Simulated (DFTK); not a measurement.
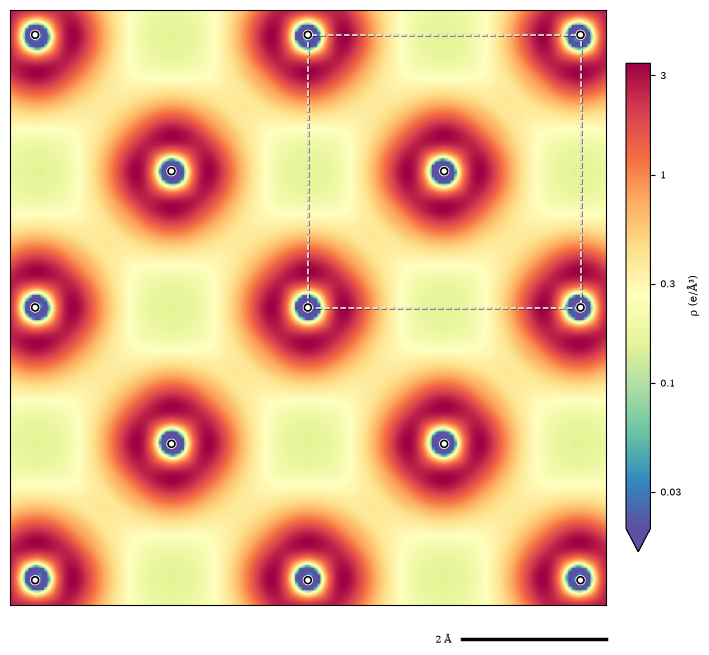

*Rh. Valence pseudo-density on the (010) plane of the conventional cell. Circles mark the nuclei in the plane (Rh).*

Space group Fm-3m; computed pressure about 3 GPa in this cell.

Computed with DFTK, Kohn-Sham DFT of a periodic cell, r2SCAN, cp2k.nc.sr.PBE.v0_1.largecore.gth.

Core electrons are replaced by pseudopotentials, and the valence fields are smoothed inside the atomic spheres.

Input file:

```
using DFTK
using PseudoPotentialData
using Unitful, UnitfulAtomic
using LinearAlgebra, Printf
include("save.jl")
disable_threading()

lines     = readlines("Rh.xyz")
cell_ang  = reshape(parse.(Float64, split(match(r"Lattice=\"([^\"]+)\"", lines[2])[1])), 3, 3)
lattice   = austrip(1u"Å") * cell_ang
symbols   = [Symbol(split(l)[1]) for l in lines[3:end]]
positions = [round.(cell_ang \ parse.(Float64, split(l)[2:4]); digits=9) for l in lines[3:end]]
pseudopotentials = PseudoFamily("cp2k.nc.sr.pbe.v0_1.largecore.gth")
elements = Dict(s => ElementPsp(s, pseudopotentials) for s in unique(symbols))
atoms    = [elements[s] for s in symbols]

build_model(lattice, positions; symmetries=true) =
    model_DFT(lattice, atoms, positions;
              functionals=r2SCAN(),
              temperature=austrip(0.05u"eV"),
              smearing=Smearing.FermiDirac(),
              symmetries)
Ecut  = 58.0  # hartree
kgrid = [10, 10, 10]
tol   = 1e-6
to_GPa = ustrip(uconvert(u"GPa", 1u"hartree/bohr^3"))

model = build_model(lattice, positions)
basis = PlaneWaveBasis(model; Ecut, kgrid)
display(basis)
scfres = self_consistent_field(basis;
                               tol,
                               nbandsalg=AdaptiveBands(model; n_bands_converge=9),
                               solver=ScfAndersonSolver())
display(scfres.energies)
@printf "Fermi level: %.6f eV\n" ustrip(auconvert(u"eV", something(scfres.εF, NaN)))
forces = compute_forces_cart(scfres)
println("Forces (eV/Å)")
for (s, f) in zip(symbols, forces)
    @printf "%-3s %12.6f %12.6f %12.6f\n" s ustrip.(auconvert.(u"eV/Å", f))...
end
stress = compute_stresses_cart(scfres)
println("Stress (GPa)")
display(round.(stress * to_GPa; digits=4))
println("Levels at the first k-point (eV): ", round.(ustrip.(auconvert.(u"eV", scfres.eigenvalues[1][1:scfres.n_bands_converge])); digits=4))
save_scf!(scfres; forces, stress)

points = Dict("G" => [0.0, 0.0, 0.0], "K" => [0.375, 0.375, 0.75], "L" => [0.5, 0.5, 0.5], "U" => [0.625, 0.25, 0.625], "W" => [0.5, 0.25, 0.75], "X" => [0.5, 0.0, 0.5])
segments = [("G", "X", 7), ("X", "W", 4), ("W", "K", 3), ("K", "G", 7), ("G", "L", 6), ("L", "U", 4), ("U", "W", 3), ("W", "L", 5), ("L", "K", 4), ("U", "X", 3)]
kcoords = vcat([[points[a] + t * (points[b] - points[a]) for t in range(0, 1, n)] for (a, b, n) in segments]...)
bands = compute_bands(scfres, ExplicitKpoints(kcoords); n_bands=11, tol=1e-5)
for (k, ε) in zip(bands.basis.kpoints, bands.eigenvalues)
    @printf "%d %8.4f %8.4f %8.4f " k.spin k.coordinate...
    println(join([@sprintf("%9.4f", e) for e in ustrip.(auconvert.(u"eV", ε .- scfres.εF))]))
end
results["band_energies"] = rows(bands.eigenvalues); results["band_kpoints"] = rows(kcoords)
```

Command:

```sh
julia --threads=1 run.jl
```

Below, planes, directions and counts refer to the conventional cell (a = 3.80 Å, b = 3.80 Å, c = 3.80 Å, α = 90.00°, β = 90.00°, γ = 90.00°).

> What do the fields say about this system?

Atoms in the plane: Rh. Rh–Rh (2.68 Å): ρ is about 0.4 e/Å³ halfway. Between the atoms the lowest density in this plane is 0.15 e/Å³.

Run time: the r2SCAN band structure behind this took 4.4 min of wall time on one thread of Intel Xeon Platinum 8375C (Ice Lake). The host was shared with other jobs.
